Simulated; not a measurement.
## Al15Si16C16: geometry relaxation (part 1 of 4)

System: Al15Si16C16 (interface cell, 47 atoms in the cell).
Method: DFT PBE, scalar-relativistic, plane waves, PAW, no spin polarisation.

The structure derives from an entry of the Crystallography Open Database. It belongs to a series of runs on one base structure; here: film shifted by (0, 0) in the plane.

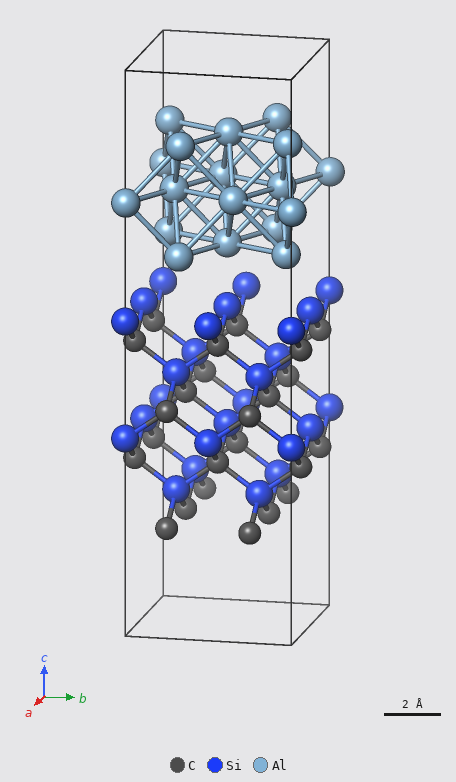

**Figure 1.** The input geometry (ball-and-stick view of the cell of the calculation, with the vacuum cut short, seen slightly off an axis).

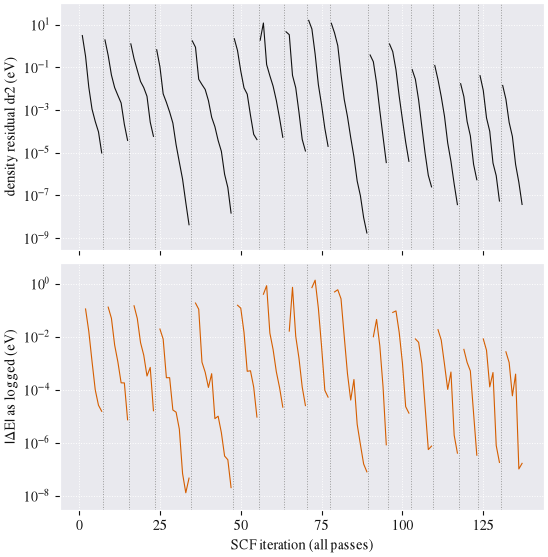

**Figure 2.** Convergence of the self-consistent field: density residual dr2 and size of the energy change against the SCF iteration. The dotted lines part the SCF passes of the relaxation: geometry steps, rejected trials and re-solves on a re-selected basis. The 17 passes take 6 to 13 iterations each, 137 in all.

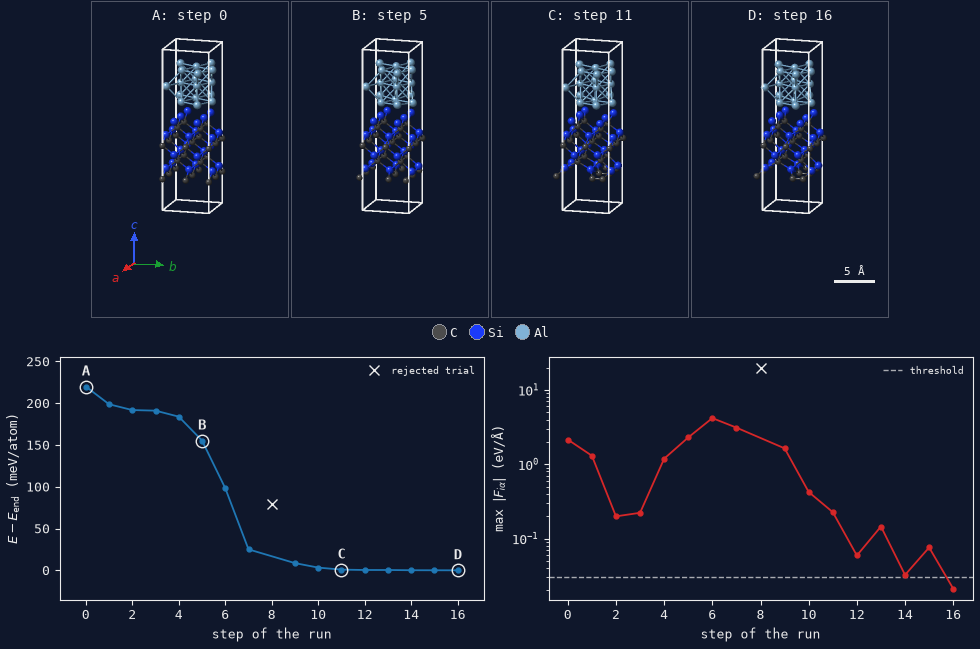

**Figure 3.** Frames of the relaxation (ball-and-stick view of the cell of the calculation, with the vacuum cut short (origin shifted), seen slightly off an axis) above the curves, on which the letters mark them (the first geometry is step 0 here and step 1 in the log).

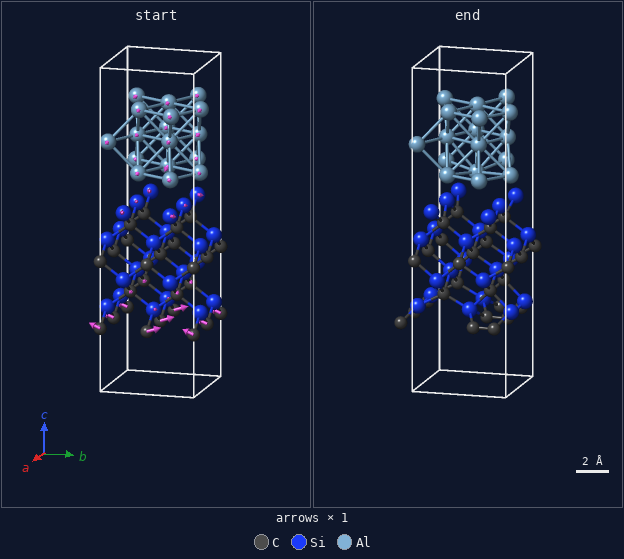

**Figure 4.** Before (left) and after (right) the relaxation, at one scale (ball-and-stick view of the cell of the calculation, with the vacuum cut short (origin shifted), seen slightly off an axis). The pink arrows give the displacements, at true length. After 16 geometry steps the energy has fallen by 220 meV per atom. Largest force component: 2.1 eV/Å at the start, 0.021 eV/Å at the end. The line search rejected the trial step at point 8 (counted from 0) and went back. The largest moves, 0.98 Å, are those of C1 and C3. By element the largest moves are C 0.98 Å, Al 0.46 Å, Si 0.41 Å. The cell doesn't change. Distances before and after: C1–C2 3.097 → 1.389 Å, Si31–Si32 3.097 → 2.407 Å, Al35–Al40 2.843 → 3.046 Å, Al35–Al42 2.835 → 2.967 Å. New bonds form: C1–C2 (3.10 → 1.39 Å), C3–C4 (3.10 → 1.39 Å), Si31–Si32 (3.10 → 2.41 Å). Among the angles that change: C1–Si6–C10 109.5° → 92.1°, Si7–C12–Si8 109.5° → 92.1°, Si7–C11–Si8 109.5° → 124.5°. (Atoms are counted from 1 in the order of the input.)

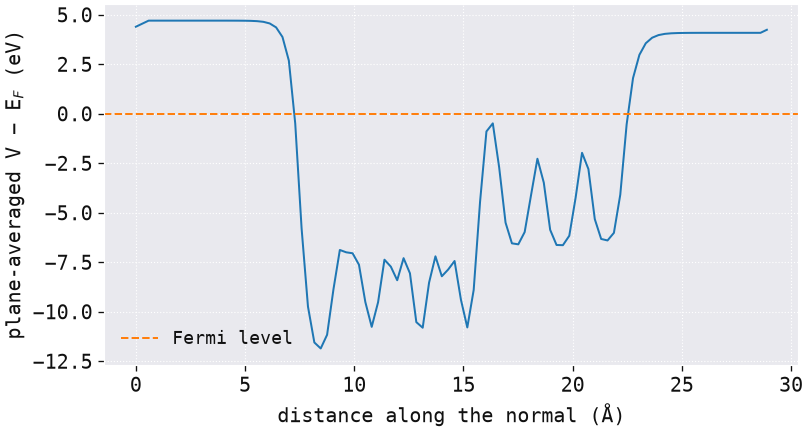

**Figure 5.** Plane average of the electrostatic potential energy of an electron across the cell, from the Fermi level. The vacuum level lies 4.09 eV above the Fermi level on the upper side and 4.70 eV on the lower.

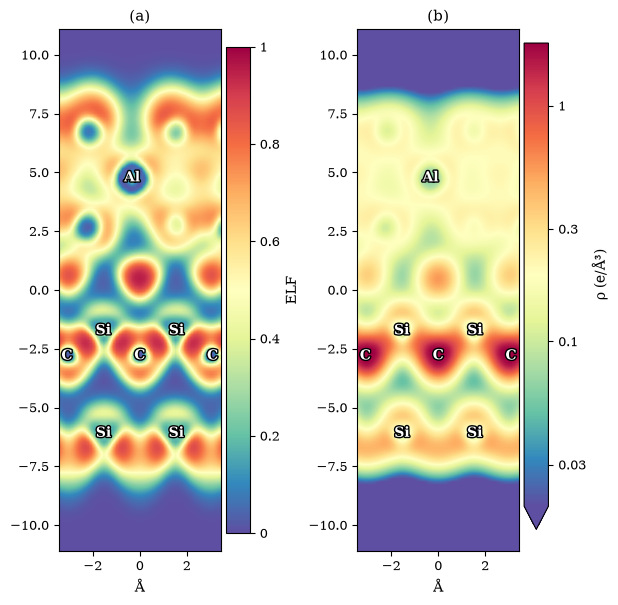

**Figure 6.** (a) ELF; (b) valence charge density (pseudo) on the (010) plane of the calculation cell, a cut from vacuum to vacuum. The section cuts through Si, C and Al sites. The density dies away to nearly zero in the vacuum. Core electrons are frozen (PAW), so the fields are smoothed inside the atomic spheres.

These pictures come from the run below.

Input file
```yaml
crystal:
  lattice:
    - [6.1938710141, 0.0, 0.0]
    - [0.0, 6.1938710141, 0.0]
    - [0.0, 0.0, 29.1828197873]
  atoms:
    - { symbol: C, position: [0.0, 0.25, 0.2570005248] }
    - { symbol: C, position: [0.0, 0.75, 0.2570005248] }
    - { symbol: C, position: [0.5, 0.25, 0.2570005248] }
    - { symbol: C, position: [0.5, 0.75, 0.2570005248] }
    - { symbol: Si, position: [0.75, 0.75, 0.2945202729] }
    - { symbol: Si, position: [0.75, 0.25, 0.2945202729] }
    - { symbol: Si, position: [0.25, 0.75, 0.2945202729] }
    - { symbol: Si, position: [0.25, 0.25, 0.2945202729] }
    - { symbol: C, position: [0.75, 0.0, 0.3320400211] }
    - { symbol: C, position: [0.75, 0.5, 0.3320400211] }
    - { symbol: C, position: [0.25, 0.0, 0.3320400211] }
    - { symbol: C, position: [0.25, 0.5, 0.3320400211] }
    - { symbol: Si, position: [0.5, 0.5, 0.3695597693] }
    - { symbol: Si, position: [0.5, 0.0, 0.3695597693] }
    - { symbol: Si, position: [0.0, 0.5, 0.3695597693] }
    - { symbol: Si, position: [0.0, 0.0, 0.3695597693] }
    - { symbol: C, position: [0.5, 0.75, 0.4070795174] }
    - { symbol: C, position: [0.5, 0.25, 0.4070795174] }
    - { symbol: C, position: [0.0, 0.75, 0.4070795174] }
    - { symbol: C, position: [0.0, 0.25, 0.4070795174] }
    - { symbol: Si, position: [0.25, 0.25, 0.4445992656] }
    - { symbol: Si, position: [0.25, 0.75, 0.4445992656] }
    - { symbol: Si, position: [0.75, 0.25, 0.4445992656] }
    - { symbol: Si, position: [0.75, 0.75, 0.4445992656] }
    - { symbol: C, position: [0.25, 0.5, 0.4821190137] }
    - { symbol: C, position: [0.25, 0.0, 0.4821190137] }
    - { symbol: C, position: [0.75, 0.5, 0.4821190137] }
    - { symbol: C, position: [0.75, 0.0, 0.4821190137] }
    - { symbol: Si, position: [0.0, 0.0, 0.5196387619] }
    - { symbol: Si, position: [0.0, 0.5, 0.5196387619] }
    - { symbol: Si, position: [0.5, 0.0, 0.5196387619] }
    - { symbol: Si, position: [0.5, 0.5, 0.5196387619] }
    - { symbol: Al, position: [0.5, 0.5, 0.6008509277] }
    - { symbol: Al, position: [0.7, 0.9, 0.6008509277] }
    - { symbol: Al, position: [0.9, 0.3, 0.6008509277] }
    - { symbol: Al, position: [0.1, 0.7, 0.6008509277] }
    - { symbol: Al, position: [0.3, 0.1, 0.6008509277] }
    - { symbol: Al, position: [0.2009261976, 0.4046550617, 0.6719252015] }
    - { symbol: Al, position: [0.4009261976, 0.8046550617, 0.6719252015] }
    - { symbol: Al, position: [0.6009261976, 0.2046550617, 0.6719252015] }
    - { symbol: Al, position: [0.8009261976, 0.6046550617, 0.6719252015] }
    - { symbol: Al, position: [0.0009261976, 0.0046550617, 0.6719252015] }
    - { symbol: Al, position: [0.9018523952, 0.3093101235, 0.7429994752] }
    - { symbol: Al, position: [0.1018523952, 0.7093101235, 0.7429994752] }
    - { symbol: Al, position: [0.3018523952, 0.1093101235, 0.7429994752] }
    - { symbol: Al, position: [0.5018523952, 0.5093101235, 0.7429994752] }
    - { symbol: Al, position: [0.7018523952, 0.9093101235, 0.7429994752] }
basis:
  ecutwfc: 420
kpoints:
  mp_grid: { grid: [6, 6, 1] }
hamiltonian:
  xc: pbe
scf:
  occupations: { method: gaussian, width: 0.1 }
output:
  forces: true
  eigenvalues: true
  populations: true
  write_density: true
  write_potential: true
  elf: true
  volumetric_format: npy
relax:
  adjacent_minimum: "off"
  f_tol: 0.03
  max_steps: 70
efield:
  axis: 3
  dipole_correction: true
  ramp_width: 0.04
```

Launched with:
```bash
dft run input.yaml --threads 4 --pin off --max-ram 10240MiB --backend cpu --events-out ev --progress --plain --runs-dir out
```

What the program printed
```
Engine: dft, x86_64-unknown-linux-gnu
Pseudopotentials: kind: paw
Pseudopotential: C, paw, valence charge 4, recommended cutoff 420 eV (normal), C.paw
Pseudopotential: Si, paw, valence charge 4, recommended cutoff 420 eV (normal), Si.paw
Pseudopotential: Al, paw, valence charge 3, recommended cutoff 420 eV (normal), Al.paw
Functional definition: PBE
  parameter kappa = 0.804
  parameter beta = 0.06672455060314922
  exchange = pbe_x(kappa = kappa, mu = beta*pi^2/3)
  correlation = pbe_c(beta = beta)
Crystal: 47 atoms, lattice volume = 1119.571 Å³
Basis set: ecut = 420 eV, 21901 PW (Γ), exchange–correlation on 90×90×400 points (8 copies of the dense FFT grid, shifted against one another)
Bands: 134, of which v1, the nominal top of the filled ones, is band 87 counted from 1 (86 counted from 0)
Symmetry: 1 space group operations
Space group: P1 (ITA 1), of the structure as read, at distance tolerance 1.0e-4 Å
k-points: 20 of 36 (time reversal used)
Non-local potential: C, projectors of the file, l = 0: 2, l = 1: 2, l = 2: 1
Non-local potential: Si, projectors of the file, l = 0: 2, l = 1: 2, l = 2: 2
Non-local potential: Al, projectors of the file, l = 0: 2, l = 1: 2, l = 2: 1
PAW form: soft (Blöchl's): semilocal exchange-correlation on the pseudo side does not see the compensation charge
PAW one-centre angular grid: C, 110 points (default); XC on 64 Gauss nodes
PAW one-centre angular grid: Si, 110 points (default); XC on 64 Gauss nodes
PAW one-centre angular grid: Al, 110 points (default); XC on 64 Gauss nodes
Initial density: superposition of atomic densities (neutral atoms: chi_scale 0, normalization atom), corrected by the library's trained network
Initial wavefunctions: pseudopotential atomic-orbital guess
Functional: x = pbe(κ = 0.804, μ = 0.2195149727645171), c = pbe(β = 0.06672455060314922)
SCF iter   1: F=—  HF=-22232.602986 eV  |F-HF|=—  |Δ(HF+E_count)|=         —  Δρ=4.13e-3  dr2=3.05e0  ethr=1.77e-3  p=0.706 e·Å  D=1.14e-1 V/Å  ΔV_dip=-3.33 eV  dr2_dipole=1.09e-2  V_vac-E_F(+/−)=3.98/7.30 eV  ⟨swp⟩=8.5  Hψ=15962  notcnv=0  defer=352
efield: sawtooth ramp at fractional position 0.9800 (placed from the atoms, in the widest stretch of the axis that holds none; the zero of the levels goes with the place), width 0.0400; the density the first Hamiltonian is built on has a dipole p = 0.706 e·Å; the dipole correction subtracts the counter field D = 1.14e-1 V/Å, which shifts the + side's vacuum level by -3.33 eV against the − side's; the planar-averaged density in the ramp window peaks in size at 8.8e-5 e/Å³
preconditioner: auto → LDOS  [metal: Δε(μ)=0.026 eV  Ē_g=9.000 eV  σ=0.100 eV  W_gap=0.14  n_scr=130 (ndim 8)  ℏωp=14.6 eV  f_vac=0.389  D(μ)=17.64/eV (n_scr^D=102)  β→1.0]
SCF iter   2: F=—  HF=-22232.492806 eV  |F-HF|=—  |Δ(HF+E_count)|=   1.10e-1  Δρ=1.75e-3  dr2=3.26e-1  ethr=1.76e-3  p=0.683 e·Å  D=1.10e-1 V/Å  ΔV_dip=-3.22 eV  dr2_dipole=5.79e-2  V_vac-E_F(+/−)=4.07/7.29 eV  ⟨swp⟩=1.0  Hψ=3100  notcnv=0  defer=445
SCF iter   3: F=—  HF=-22232.477016 eV  |F-HF|=—  |Δ(HF+E_count)|=   1.58e-2  Δρ=4.13e-4  dr2=1.17e-2  ethr=1.88e-4  p=0.693 e·Å  D=1.12e-1 V/Å  ΔV_dip=-3.27 eV  dr2_dipole=5.06e-4  V_vac-E_F(+/−)=4.04/7.31 eV  ⟨swp⟩=2.1  Hψ=3029  notcnv=0  defer=570
SCF iter   4: F=—  HF=-22232.475859 eV  |F-HF|=—  |Δ(HF+E_count)|=   1.16e-3  Δρ=1.82e-4  dr2=1.09e-3  ethr=6.76e-6  p=0.702 e·Å  D=1.13e-1 V/Å  ΔV_dip=-3.31 eV  dr2_dipole=1.22e-4  V_vac-E_F(+/−)=4.03/7.34 eV  ⟨swp⟩=2.0  Hψ=4027  notcnv=0  defer=519
SCF iter   5: F=—  HF=-22232.475762 eV  |F-HF|=—  |Δ(HF+E_count)|=   9.75e-5  Δρ=8.49e-5  dr2=2.87e-4  ethr=6.29e-7  p=0.706 e·Å  D=1.14e-1 V/Å  ΔV_dip=-3.33 eV  dr2_dipole=1.11e-5  V_vac-E_F(+/−)=4.03/7.36 eV  ⟨swp⟩=2.1  Hψ=3607  notcnv=0  defer=503
SCF iter   6: F=—  HF=-22232.475736 eV  |F-HF|=—  |Δ(HF+E_count)|=   2.57e-5  Δρ=4.37e-5  dr2=9.37e-5  ethr=1.66e-7  p=0.709 e·Å  D=1.15e-1 V/Å  ΔV_dip=-3.34 eV  dr2_dipole=7.76e-6  V_vac-E_F(+/−)=4.03/7.37 eV  ⟨swp⟩=2.9  Hψ=4197  notcnv=0  defer=498
SCF iter   7: F=-22232.475714 eV  HF=-22232.475721 eV  |F-HF|=6.55e-6  |Δ(HF+E_count)|=   1.52e-5  Δρ=1.65e-5  dr2=9.64e-6  ethr=1.30e-8  p=0.710 e·Å  D=1.15e-1 V/Å  ΔV_dip=-3.35 eV  dr2_dipole=1.11e-6  V_vac-E_F(+/−)=4.03/7.38 eV  ⟨swp⟩=35.5  Hψ=38825  notcnv=0
SCF 1 converged in 7 iterations: F = -22232.475714 eV  dr2 = 9.64e-6
  greatest PAW one-centre occupation: 0.690 electrons in one spin orbital (limit 2), on the C atom at site 2 (counted from 0), in its partial waves of l = 0
relax step   1: F+E_penalty+E_count = -22232.47571411 eV  Δ(F+E_penalty+E_count) = +0.000e0 eV  max|allowed force component| = 2.149e0 eV/Å  Δτ_max = 0.0000 Å  (7 SCF iters, dr2 threshold 2.25e-5 eV, accepted)
Initial density: handed on by an earlier stage of this run
Initial wavefunctions: those handed on with the density
iter 1 solved again at ethr=1.05e-3 eV; its pass at ethr=3.10e-3 eV (dr2=1.82e0 eV) is discarded
SCF iter   1: F=—  HF=-22233.656592 eV  |F-HF|=—  |Δ(HF+E_count)|=         —  Δρ=6.33e-3  dr2=1.91e0  ethr=1.05e-3  p=0.710 e·Å  D=1.15e-1 V/Å  ΔV_dip=-3.35 eV  dr2_dipole=1.99e-1  V_vac-E_F(+/−)=4.09/7.44 eV  ⟨swp⟩=1.1  Hψ=9860  notcnv=0  defer=713
efield: sawtooth ramp at fractional position 0.9800 (handed on by an earlier solve), width 0.0400; the density the first Hamiltonian is built on has a dipole p = 0.710 e·Å; the dipole correction subtracts the counter field D = 1.15e-1 V/Å, which shifts the + side's vacuum level by -3.35 eV against the − side's; the planar-averaged density in the ramp window peaks in size at 2.5e-7 e/Å³
preconditioner: auto → LDOS  [metal: Δε(μ)=0.004 eV  Ē_g=9.061 eV  σ=0.100 eV  W_gap=0.02  n_scr=130 (ndim 8)  ℏωp=14.6 eV  f_vac=0.394  D(μ)=17.51/eV (n_scr^D=102)  β→1.0]
SCF iter   2: F=—  HF=-22233.527573 eV  |F-HF|=—  |Δ(HF+E_count)|=   1.29e-1  Δρ=3.31e-3  dr2=3.54e-1  ethr=1.05e-3  p=0.707 e·Å  D=1.14e-1 V/Å  ΔV_dip=-3.34 eV  dr2_dipole=3.35e-4  V_vac-E_F(+/−)=4.02/7.35 eV  ⟨swp⟩=2.6  Hψ=3725  notcnv=0  defer=713
SCF iter   3: F=—  HF=-22233.478707 eV  |F-HF|=—  |Δ(HF+E_count)|=   4.89e-2  Δρ=1.07e-3  dr2=4.33e-2  ethr=2.05e-4  p=0.699 e·Å  D=1.13e-1 V/Å  ΔV_dip=-3.30 eV  dr2_dipole=6.75e-3  V_vac-E_F(+/−)=4.06/7.35 eV  ⟨swp⟩=2.1  Hψ=3666  notcnv=0  defer=714
SCF iter   4: F=—  HF=-22233.473931 eV  |F-HF|=—  |Δ(HF+E_count)|=   4.78e-3  Δρ=5.90e-4  dr2=1.11e-2  ethr=2.50e-5  p=0.691 e·Å  D=1.12e-1 V/Å  ΔV_dip=-3.26 eV  dr2_dipole=7.47e-4  V_vac-E_F(+/−)=4.06/7.32 eV  ⟨swp⟩=2.1  Hψ=4389  notcnv=0  defer=723
SCF iter   5: F=—  HF=-22233.472830 eV  |F-HF|=—  |Δ(HF+E_count)|=   1.10e-3  Δρ=3.75e-4  dr2=4.77e-3  ethr=6.44e-6  p=0.686 e·Å  D=1.11e-1 V/Å  ΔV_dip=-3.24 eV  dr2_dipole=1.21e-3  V_vac-E_F(+/−)=4.06/7.29 eV  ⟨swp⟩=2.1  Hψ=3230  notcnv=0  defer=723
SCF iter   6: F=—  HF=-22233.472650 eV  |F-HF|=—  |Δ(HF+E_count)|=   1.80e-4  Δρ=2.42e-4  dr2=2.11e-3  ethr=2.76e-6  p=0.683 e·Å  D=1.10e-1 V/Å  ΔV_dip=-3.22 eV  dr2_dipole=2.79e-4  V_vac-E_F(+/−)=4.06/7.28 eV  ⟨swp⟩=2.1  Hψ=3159  notcnv=0  defer=723
SCF iter   7: F=—  HF=-22233.472471 eV  |F-HF|=—  |Δ(HF+E_count)|=   1.79e-4  Δρ=6.33e-5  dr2=2.10e-4  ethr=1.22e-6  p=0.678 e·Å  D=1.10e-1 V/Å  ΔV_dip=-3.20 eV  dr2_dipole=4.70e-5  V_vac-E_F(+/−)=4.06/7.26 eV  ⟨swp⟩=2.1  Hψ=3452  notcnv=0  defer=723
SCF iter   8: F=-22233.472432 eV  HF=-22233.472464 eV  |F-HF|=3.20e-5  |Δ(HF+E_count)|=   7.29e-6  Δρ=2.95e-5  dr2=3.73e-5  ethr=5.78e-8  p=0.677 e·Å  D=1.09e-1 V/Å  ΔV_dip=-3.20 eV  dr2_dipole=7.03e-6  V_vac-E_F(+/−)=4.06/7.25 eV  ⟨swp⟩=29.3  Hψ=35410  notcnv=0
SCF 2 converged in 8 iterations: F = -22233.472432 eV  dr2 = 3.73e-5
[... from here on the iterations of each SCF are left out, up to the last one ...]
relax step   2: F+E_penalty+E_count = -22233.47243213 eV  Δ(F+E_penalty+E_count) = -9.967e-1 eV  max|allowed force component| = 1.303e0 eV/Å  Δτ_max = 0.1960 Å  (8 SCF iters, dr2 threshold 1.00e-4 eV, accepted)
[... from here on the SCF iterations and repeated set-up lines of each step are left out, up to the last step ...]
SCF 3 converged in 8 iterations: F = -22233.799031 eV  dr2 = 5.78e-5
relax step   3: F+E_penalty+E_count = -22233.79903118 eV  Δ(F+E_penalty+E_count) = -3.266e-1 eV  max|allowed force component| = 1.989e-1 eV/Å  Δτ_max = 0.1458 Å  (8 SCF iters, dr2 threshold 1.00e-4 eV, accepted)
SCF 4 converged in 11 iterations: F = -22233.832705 eV  dr2 = 4.18e-9
relax step   4: F+E_penalty+E_count = -22233.83270473 eV  Δ(F+E_penalty+E_count) = -3.367e-2 eV  max|allowed force component| = 2.222e-1 eV/Å  Δτ_max = 0.0785 Å  (11 SCF iters, dr2 threshold 2.47e-6 eV, accepted)
SCF 5 converged in 13 iterations: F = -22234.170647 eV  dr2 = 1.47e-8
relax step   5: F+E_penalty+E_count = -22234.17064710 eV  Δ(F+E_penalty+E_count) = -3.379e-1 eV  max|allowed force component| = 1.189e0 eV/Å  Δτ_max = 0.1797 Å  (13 SCF iters, dr2 threshold 3.09e-6 eV, accepted)
SCF 6 converged in 8 iterations: F = -22235.516069 eV  dr2 = 4.08e-5
relax step   6: F+E_penalty+E_count = -22235.51606873 eV  Δ(F+E_penalty+E_count) = -1.345e0 eV  max|allowed force component| = 2.296e0 eV/Å  Δτ_max = 0.1948 Å  (8 SCF iters, dr2 threshold 1.00e-4 eV, accepted)
SCF 7 converged in 8 iterations: F = -22238.196863 eV  dr2 = 5.21e-5
relax step   7: F+E_penalty+E_count = -22238.19686285 eV  Δ(F+E_penalty+E_count) = -2.681e0 eV  max|allowed force component| = 4.181e0 eV/Å  Δτ_max = 0.1999 Å  (8 SCF iters, dr2 threshold 1.00e-4 eV, accepted)
SCF 8 converged in 7 iterations: F = -22241.635952 eV  dr2 = 1.19e-5
relax step   8: F+E_penalty+E_count = -22241.63595185 eV  Δ(F+E_penalty+E_count) = -3.439e0 eV  max|allowed force component| = 3.112e0 eV/Å  Δτ_max = 0.1950 Å  (7 SCF iters, dr2 threshold 1.00e-4 eV, accepted)
SCF 9 converged in 7 iterations: F = -22239.057021 eV  dr2 = 1.97e-5
```

Run time: the PBE relaxation behind this (47 atoms in its input) needed 19 min (wall time) on 4 threads of Intel Xeon 6975P-C (Granite Rapids), with a peak memory of 4.6 GiB. The host was shared with other jobs. The program was a development build.
